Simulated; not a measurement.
**CH4N (quartet): one geometry, many settings at distance C1–H5 along a hydrogen transfer = 1.339 Å**

Aim: run CH4N (quartet) at one geometry under a spread of methods and options, and see what each costs and gives.

The runs use an electronic-structure code, Gaussian basis; the settings change from run to run.

7 further runs of the same task are left out: 1 for a mislabelled method, 5 that didn't finish, 1 set aside as unsound or not needed.

## (1) What is computed

The geometry derives from fragments relaxed apart (PBE0/def2-TZVP) and kept rigid, so it is no stationary point. A hydrogen atom is moved between rigid fragments.

6 atoms, charge 0, spin multiplicity 4.

Atoms are counted from 1 here; the program's logs count them from 0.

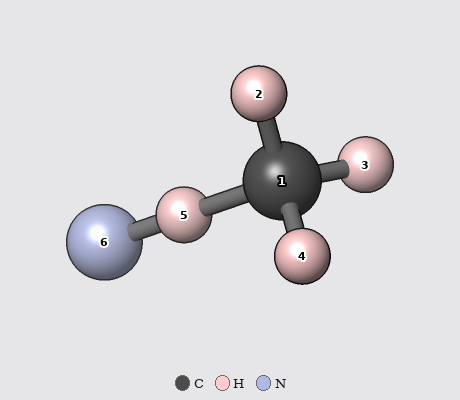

The geometry (carbon dark grey, hydrogen pink, nitrogen light blue); atoms are numbered from 1 in the order of the file.

## (2) CCSD on ROHF/cc-pVDZ

File in.yaml:

```yaml
crystal:
  periodic: [false, false, false]
  atoms:
    - {symbol: C, position_ang: [-1.136857, 0.000000, 0.000000]}
    - {symbol: H, position_ang: [-1.500062, 1.027301, 0.000000]}
    - {symbol: H, position_ang: [-1.500062, -0.513650, 0.889668]}
    - {symbol: H, position_ang: [-1.500062, -0.513650, -0.889669]}
    - {symbol: H, position_ang: [0.202143, 0.000000, 0.000000]}
    - {symbol: N, position_ang: [1.284143, 0.000000, 0.000000]}
basis:
  gaussian: {orbitals: cc-pVDZ}
magnetization: {spin_polarized: false, initial_magnetization: 3}
correlation: {method: ccsd, electrons: valence}
```

Launch:

```sh
$ dft run in.yaml --threads 1 --pin off --events-out ev --progress --plain --max-ram 2393MiB
```

Standard output:

```text
Functional definition: HF
  name "HF"
  cite "Fock, Z. Phys. 61, 126 (1930) doi:10.1007/BF01340294"
  parent pbe
  exchange = exact_x
  correlation = 0
442 factors; integrals over basis functions are off by at most 1.3e-3 eV
mean field evaluation 1: about -2569.6398 eV, gradient 1.8e1 eV
mean field evaluation 2: about -2569.6752 eV, gradient 1.8e1 eV
mean field evaluation 4: about -2570.9804 eV, gradient 2.1e0 eV
mean field evaluation 8: about -2571.0162 eV, gradient 2.4e-1 eV
mean field evaluation 16: about -2571.0176 eV, gradient 2.8e-6 eV
mean field -2571.01763248 eV, -94.4831552953 hartree, gradient 3.1e-6 eV, S^2 3.750000; 0 other end points of the search recorded, 0 dependent functions left out
mean field evaluation 32: about -2571.4278 eV, gradient 7.5e-1 eV
2 core orbitals not correlated: weight in the atoms' cores, before any rotation towards them, 1.000 or more for the frozen orbitals, at most 0.000 for the correlated occupied ones
reference -2571.01763248 eV, -94.4831552953 hartree; 8, 5 occupied and 38, 41 virtual orbitals, 442 factors
second order -7.00330107 eV of doubles, -0.23944622 eV of singles
cycle   1  -7.98798240 eV  change   -7.4e-1 eV  update   5.8e-2
cycle   2  -8.22690310 eV  change   -2.4e-1 eV  update   1.9e-2
cycle   3  -8.26377847 eV  change   -3.7e-2 eV  update   9.5e-3
cycle   4  -8.26229513 eV  change    1.5e-3 eV  update   4.2e-3
cycle   5  -8.26226879 eV  change    2.6e-5 eV  update   1.6e-3
cycle   6  -8.26206306 eV  change    2.1e-4 eV  update   4.6e-4
cycle   7  -8.26204767 eV  change    1.5e-5 eV  update   1.5e-4
cycle   8  -8.26205165 eV  change   -4.0e-6 eV  update   5.2e-5
cycle   9  -8.26203633 eV  change    1.5e-5 eV  update   1.7e-5
cycle  10  -8.26203616 eV  change    1.7e-7 eV  update   5.6e-6
Total energy: -2579.27966864 eV, -94.7867795241 hartree
```

Wall time 0.88 s (1 thread of Arm Neoverse V2, shared host).

From the report: correlation -8.2620 eV; T1 0.020; largest double amplitude 0.05.

## (3) BCCD(T)/cc-pVDZ

in.yaml, as its differences from that of step 2:

```diff
@@ -12,2 +12,4 @@
 magnetization: {spin_polarized: false, initial_magnetization: 3}
-correlation: {method: ccsd, electrons: valence}
+hamiltonian: {xc: {name: PBE}}
+correlation: {method: bccd_t, electrons: outside_noble_gas}
+output: {forces: true}
```

Launched as before.

Standard output (excerpt; [...] marks lines left out):

```text
Functional definition: PBE
  name "PBE"
  cite "Perdew, Burke & Ernzerhof, Phys. Rev. Lett. 77, 3865 (1996) doi:10.1103/PhysRevLett.77.3865"
  parent pbe
[...]
442 factors; integrals over basis functions are off by at most 1.3e-3 eV
[...]
mean field -2582.78924449 eV, -94.9157540576 hartree, gradient 1.1e-6 eV, S^2 3.750000; 0 other end points of the search recorded, 0 dependent functions left out
[...]
2 core orbitals not correlated: weight in the atoms' cores, before any rotation towards them, 1.000 or more for the frozen orbitals, at most 0.000 for the correlated occupied ones
reference -2570.71225207 eV, -94.4719327724 hartree; 8, 5 occupied and 38, 41 virtual orbitals, 442 factors
second order -7.23851783 eV of doubles, -0.43651485 eV of singles
cycle   1  -8.28295936 eV  change   -6.1e-1 eV  update   5.9e-2
[...]
cycle  11  -8.52365571 eV  change   -2.6e-6 eV  update   3.1e-6
perturbative correction -0.17622637 eV, -0.0064761998 hartree
[...]
Total energy: -2579.41213416 eV, -94.7916475419 hartree
Atom 0 at    -1.136857     0.000000     0.000000 Å, force    -1.582211     0.000018    -0.000000 eV/Å
Atom 1 at    -1.500062     1.027301     0.000000 Å, force     0.178123     0.634518    -0.000000 eV/Å
Atom 2 at    -1.500062    -0.513650     0.889668 Å, force     0.178116    -0.317268     0.549521 eV/Å
Atom 3 at    -1.500062    -0.513650    -0.889669 Å, force     0.178117    -0.317268    -0.549521 eV/Å
Atom 4 at     0.202143     0.000000     0.000000 Å, force    -3.145499    -0.000000    -0.000000 eV/Å
Atom 5 at     1.284143     0.000000     0.000000 Å, force     4.193354     0.000000     0.000000 eV/Å
Dipole moment:    -0.234275    -0.000000     0.000000 e Å
```

Run time: 8 s. Hardware: 1 thread of Arm Neoverse V2, shared host.

From the report: correlation -8.6999 eV; largest double amplitude 0.05.

## (4) CCSD(T) on UHF/STO-3G

in.yaml, as its differences from that of step 3:

```diff
@@ -10,6 +10,7 @@
 basis:
-  gaussian: {orbitals: cc-pVDZ}
-magnetization: {spin_polarized: false, initial_magnetization: 3}
-hamiltonian: {xc: {name: PBE}}
-correlation: {method: bccd_t, electrons: outside_noble_gas}
+  gaussian: {orbitals: STO-3G}
+magnetization: {spin_polarized: true, initial_magnetization: 3}
+correlation: {method: ccsd_t, electrons: outside_noble_gas}
+accuracy: high
+scf: {lower_state_search: off}
 output: {forces: true}
```

Same command.

Standard output (excerpt; [...] marks lines left out):

```text
Functional definition: HF
  name "HF"
  cite "Fock, Z. Phys. 61, 126 (1930) doi:10.1007/BF01340294"
  parent pbe
[...]
224 factors; integrals over basis functions are off by at most 1.4e-8 eV
[...]
mean field -2539.66882100 eV, -93.3311077224 hartree, gradient 2.1e-8 eV, S^2 3.783950; 0 other end points of the search recorded, 0 dependent functions left out
2 core orbitals not correlated: weight in the atoms' cores, before any rotation towards them, 1.000 or more for the frozen orbitals, at most 0.000 for the correlated occupied ones
reference -2539.66882100 eV, -93.3311077224 hartree; 8, 5 occupied and 4, 7 virtual orbitals, 224 factors
second order -1.64290223 eV of doubles, -0.00000000 eV of singles
cycle   1  -2.08789666 eV  change   -4.4e-1 eV  update   5.2e-2
[...]
cycle  19  -2.37688875 eV  change  -5.4e-10 eV  update  7.7e-10
perturbative correction -0.01004113 eV, -0.0003690049 hartree
[...]
Total energy: -2542.05575089 eV, -93.4188257779 hartree
Atom 0 at    -1.136857     0.000000     0.000000 Å, force    -0.659639     0.000021     0.000000 eV/Å
Atom 1 at    -1.500062     1.027301     0.000000 Å, force    -0.006114     0.857316    -0.000000 eV/Å
Atom 2 at    -1.500062    -0.513650     0.889668 Å, force    -0.006122    -0.428668     0.742472 eV/Å
Atom 3 at    -1.500062    -0.513650    -0.889669 Å, force    -0.006122    -0.428668    -0.742472 eV/Å
Atom 4 at     0.202143     0.000000     0.000000 Å, force    -6.828870    -0.000000    -0.000000 eV/Å
Atom 5 at     1.284143     0.000000     0.000000 Å, force     7.506867     0.000000     0.000000 eV/Å
Dipole moment:    -0.113816    -0.000000     0.000000 e Å
Checks for a lower state left out: starts, cluster_reference, orbital_swaps, neighbouring_geometries, increment
```

Wall time 0.33 s (1 thread of Arm Neoverse V2, shared host).

From the report: ⟨S²⟩ of the determinant 3.784 (pure quartet: 3.75); correlation -2.3869 eV; T1 0.009; largest double amplitude 0.09.

## (5) CCSD(T) on UHF/cc-pVDZ

in.yaml, as its differences from that of step 4:

```diff
@@ -10,7 +10,5 @@
 basis:
-  gaussian: {orbitals: STO-3G}
+  gaussian: {orbitals: cc-pVDZ}
 magnetization: {spin_polarized: true, initial_magnetization: 3}
-correlation: {method: ccsd_t, electrons: outside_noble_gas}
-accuracy: high
-scf: {lower_state_search: off}
+correlation: {method: ccsd_t, electrons: valence, diis_vectors: 4}
 output: {forces: true}
```

Same command.

Standard output (excerpt; [...] marks lines left out):

```text
Functional definition: HF
  name "HF"
  cite "Fock, Z. Phys. 61, 126 (1930) doi:10.1007/BF01340294"
  parent pbe
[...]
442 factors; integrals over basis functions are off by at most 1.3e-3 eV
[...]
mean field -2571.44316080 eV, -94.4987931725 hartree, gradient 2.6e-6 eV, S^2 3.785041; 0 other end points of the search recorded, 0 dependent functions left out
2 core orbitals not correlated: weight in the atoms' cores, before any rotation towards them, 1.000 or more for the frozen orbitals, at most 0.000 for the correlated occupied ones
reference -2571.44316080 eV, -94.4987931725 hartree; 8, 5 occupied and 38, 41 virtual orbitals, 442 factors
second order -6.73205284 eV of doubles, -0.00000000 eV of singles
cycle   1  -7.53183172 eV  change   -8.0e-1 eV  update   6.1e-2
[...]
cycle  12  -7.84618996 eV  change    9.6e-7 eV  update   1.4e-6
perturbative correction -0.16648729 eV, -0.0061182952 hartree
[...]
Total energy: -2579.45583805 eV, -94.7932536304 hartree
Atom 0 at    -1.136857     0.000000     0.000000 Å, force    -1.582750     0.000017    -0.000000 eV/Å
Atom 1 at    -1.500062     1.027301     0.000000 Å, force     0.179870     0.630447    -0.000000 eV/Å
Atom 2 at    -1.500062    -0.513650     0.889668 Å, force     0.179864    -0.315232     0.545995 eV/Å
Atom 3 at    -1.500062    -0.513650    -0.889669 Å, force     0.179864    -0.315232    -0.545995 eV/Å
Atom 4 at     0.202143     0.000000     0.000000 Å, force    -3.149495    -0.000000     0.000000 eV/Å
Atom 5 at     1.284143     0.000000     0.000000 Å, force     4.192646     0.000000    -0.000000 eV/Å
Dipole moment:    -0.234175    -0.000000     0.000000 e Å
```

It took 4.7 s on 1 thread of Arm Neoverse V2, shared host.

From the report: ⟨S²⟩ of the determinant 3.785 (pure quartet: 3.75); correlation -8.0127 eV; T1 0.015; largest double amplitude 0.05.

## (6) CISD/6-31G*

in.yaml, as its differences from that of step 5:

```diff
@@ -10,5 +10,6 @@
 basis:
-  gaussian: {orbitals: cc-pVDZ}
-magnetization: {spin_polarized: true, initial_magnetization: 3}
-correlation: {method: ccsd_t, electrons: valence, diis_vectors: 4}
+  gaussian: {orbitals: "6-31G*"}
+magnetization: {spin_polarized: false, initial_magnetization: 3}
+hamiltonian: {pseudopotentials: {relativity: none}}
+correlation: {active_space: {ras: {orbitals: [7, 3, 28], electrons: 17, max_holes: 2, max_particles: 2}, fixed_orbitals: true}}
 output: {forces: true}
```

Same command.

Standard output (excerpt; [...] marks lines left out):

```text
Functional definition: HF
  name "HF"
  cite "Fock, Z. Phys. 61, 126 (1930) doi:10.1007/BF01340294"
  parent pbe
[...]
406 factors; integrals over basis functions are off by at most 7.1e-4 eV
[...]
mean field -2570.66323886 eV, -94.4701315700 hartree, gradient 2.9e-6 eV, S^2 3.750000; 0 other end points of the search recorded, 0 dependent functions left out
reference -2570.66323886 eV, -94.4701315700 hartree; 10, 7 occupied and 28, 31 virtual orbitals, 406 factors
state -2577.85787081 eV, -94.7345294176 hartree
[...]
Total energy: -2577.85787081 eV, -94.7345294176 hartree
Atom 0 at    -1.136857     0.000000     0.000000 Å, force    -2.206057     0.000017    -0.000000 eV/Å
Atom 1 at    -1.500062     1.027301     0.000000 Å, force     0.383942     0.138164    -0.000000 eV/Å
Atom 2 at    -1.500062    -0.513650     0.889668 Å, force     0.383936    -0.069090     0.119665 eV/Å
Atom 3 at    -1.500062    -0.513650    -0.889669 Å, force     0.383936    -0.069090    -0.119665 eV/Å
Atom 4 at     0.202143     0.000000     0.000000 Å, force    -2.842004    -0.000000    -0.000000 eV/Å
Atom 5 at     1.284143     0.000000     0.000000 Å, force     3.896247     0.000000    -0.000000 eV/Å
Dipole moment:    -0.310284    -0.000000     0.000000 e Å
```

It took 32 s on 1 thread of Arm Neoverse V2, shared host.

From the report: 256,259 determinants.

## (7) CCSD(T) on UHF/def2-mTZVP

File in.yaml:

```yaml
crystal:
  periodic: [false, false, false]
  atoms:
    - {symbol: C, position_ang: [-1.136857, 0.000000, 0.000000]}
    - {symbol: H, position_ang: [-1.500062, 1.027301, 0.000000]}
    - {symbol: H, position_ang: [-1.500062, -0.513650, 0.889668]}
    - {symbol: H, position_ang: [-1.500062, -0.513650, -0.889669]}
    - {symbol: H, position_ang: [0.202143, 0.000000, 0.000000]}
    - {symbol: N, position_ang: [1.284143, 0.000000, 0.000000]}
basis:
  gaussian: {orbitals: def2-mTZVP}
magnetization: {spin_polarized: true, initial_magnetization: 3}
correlation: {method: ccsd_t, electrons: all}
```

Same command.

Standard output (excerpt; [...] marks lines left out):

```text
Functional definition: HF
  name "HF"
  cite "Fock, Z. Phys. 61, 126 (1930) doi:10.1007/BF01340294"
  parent pbe
[...]
474 factors; integrals over basis functions are off by at most 1.1e-3 eV
[...]
mean field -2571.90274309 eV, -94.5156825103 hartree, gradient 2.4e-6 eV, S^2 3.789286; 0 other end points of the search recorded, 0 dependent functions left out
reference -2571.90274309 eV, -94.5156825103 hartree; 10, 7 occupied and 40, 43 virtual orbitals, 474 factors
second order -7.28792778 eV of doubles, -0.00000000 eV of singles
cycle   1  -8.02172701 eV  change   -7.3e-1 eV  update   6.5e-2
[...]
cycle  10  -8.36513749 eV  change    4.5e-6 eV  update   9.7e-6
perturbative correction -0.18184656 eV, -0.0066827377 hartree
Total energy: -2580.44972714 eV, -94.8297783807 hartree
```

It took 1.6 s on 1 thread of Arm Neoverse V2, shared host.

From the report: ⟨S²⟩ of the determinant 3.789 (pure quartet: 3.75); correlation -8.5470 eV; T1 0.013; largest double amplitude 0.04.

## (8) CISD/cc-pVDZ

in.yaml, as its differences from that of step 7:

```diff
@@ -10,4 +10,4 @@
 basis:
-  gaussian: {orbitals: def2-mTZVP}
-magnetization: {spin_polarized: true, initial_magnetization: 3}
-correlation: {method: ccsd_t, electrons: all}
+  gaussian: {orbitals: cc-pVDZ, fitting: {mean_field: def2-universal-jkfit}}
+magnetization: {spin_polarized: false, initial_magnetization: 3}
+correlation: {active_space: {ras: {orbitals: [5, 3, 38], electrons: 13, max_holes: 2, max_particles: 2}, fixed_orbitals: true}}
```

Same command.

Standard output:

```text
Functional definition: HF
  name "HF"
  cite "Fock, Z. Phys. 61, 126 (1930) doi:10.1007/BF01340294"
  parent pbe
  exchange = exact_x
  correlation = 0
224 factors; integrals over basis functions are off by at most 2.6e-1 eV
mean field evaluation 1: about -2569.6743 eV, gradient 1.8e1 eV
mean field evaluation 2: about -2570.6903 eV, gradient 1.0e1 eV
mean field evaluation 4: about -2571.0134 eV, gradient 6.1e-1 eV
mean field evaluation 8: about -2571.0174 eV, gradient 1.8e-6 eV
mean field -2571.01743238 eV, -94.4831479418 hartree, gradient 1.8e-6 eV, S^2 3.750000; 0 other end points of the search recorded, 0 dependent functions left out
reference -2571.01743238 eV, -94.4831479418 hartree; 10, 7 occupied and 38, 41 virtual orbitals, 224 factors
state -2578.68259077 eV, -94.7648373170 hartree
Total energy: -2578.68259077 eV, -94.7648373170 hartree
```

Run time: 13 s. Hardware: 1 thread of Arm Neoverse V2, shared host.

From the report: 240,081 determinants.

## (9) CCSDTQ/STO-3G

File in.yaml:

```yaml
crystal:
  periodic: [false, false, false]
  atoms:
    - {symbol: C, position_ang: [-1.136857, 0.000000, 0.000000]}
    - {symbol: H, position_ang: [-1.500062, 1.027301, 0.000000]}
    - {symbol: H, position_ang: [-1.500062, -0.513650, 0.889668]}
    - {symbol: H, position_ang: [-1.500062, -0.513650, -0.889669]}
    - {symbol: H, position_ang: [0.202143, 0.000000, 0.000000]}
    - {symbol: N, position_ang: [1.284143, 0.000000, 0.000000]}
basis:
  gaussian: {orbitals: STO-3G}
magnetization: {spin_polarized: true, initial_magnetization: 3}
hamiltonian: {xc: {name: PBE}, pseudopotentials: {relativity: none}}
correlation: {method: ccsdtq, electrons: all, diis_vectors: 12}
scf: {omitted_lower_state_checks: [cluster_reference]}
```

Same command.

Standard output (excerpt; [...] marks lines left out):

```text
Functional definition: PBE
  name "PBE"
  cite "Perdew, Burke & Ernzerhof, Phys. Rev. Lett. 77, 3865 (1996) doi:10.1103/PhysRevLett.77.3865"
  parent pbe
[...]
222 factors; integrals over basis functions are off by at most 2.3e-8 eV
[...]
mean field -2550.28435265 eV, -93.7212213150 hartree, gradient 3.5e-6 eV, S^2 3.753977; 0 other end points of the search recorded, 0 dependent functions left out
reference -2539.37993381 eV, -93.3204913141 hartree; 10, 7 occupied and 4, 7 virtual orbitals, 222 factors
second order -1.80704265 eV of doubles, -0.17490785 eV of singles
cycle   1  -2.42206980 eV  change   -4.4e-1 eV  update   5.0e-2
[...]
cycle  12  -2.69310611 eV  change   -3.9e-7 eV  update   2.1e-6
Total energy: -2542.07303993 eV, -93.4194611383 hartree
Checks for a lower state left out: cluster_reference
```

Wall time 78 s (1 thread of Arm Neoverse V2, shared host); peak memory 1.2 GiB.

From the report: ⟨S²⟩ of the determinant 3.754 (pure quartet: 3.75); correlation -2.6931 eV; T1 0.014; largest double amplitude 0.09. The orbitals are Kohn-Sham ones, so correlation energy and T1 don't compare with those on Hartree-Fock orbitals.

## (10) The runs in one table

Where basis and cores are those of an earlier UCCSDT(Q)/cc-pVDZ run (-2579.4872 eV), and the state is the same kind, the miss against it is given.

```
                            level         correlated  functions  energy (eV)  from UCCSDT(Q) (meV)    time
             CCSD on ROHF/cc-pVDZ            valence         48   -2579.2797                 207.5  0.88 s
BCCD(T)/cc-pVDZ (on PBE orbitals)  outside noble gas         48   -2579.4121                  75.1     8 s
            CCSD(T) on UHF/STO-3G  outside noble gas         14   -2542.0558                        0.33 s
           CCSD(T) on UHF/cc-pVDZ            valence         48   -2579.4558                  31.4   4.7 s
                      CISD/6-31G*                all         38   -2577.8579                          32 s
        CCSD(T) on UHF/def2-mTZVP                all         50   -2580.4497                         1.6 s
                     CISD/cc-pVDZ  outside noble gas         48   -2578.6826                 804.6    13 s
  CCSDTQ/STO-3G (on PBE orbitals)                all         14   -2542.0730                          78 s
```

## (11) What came out

```
quantity                                  value
    runs                                      8
quickest          CCSD(T) on UHF/STO-3G, 0.33 s
 slowest  CCSDTQ/STO-3G (on PBE orbitals), 78 s
```

In words: Total energies in different bases, with other cores or another treatment of relativity can't be set against each other. CCSDTQ/STO-3G (on PBE orbitals) took 236 times as long as CCSD(T) on UHF/STO-3G; the jobs differ in more than the method. Among the correlated runs with a miss given, it spans +31 to +805 meV. Cores frozen from Kohn-Sham orbitals shift the total energy.
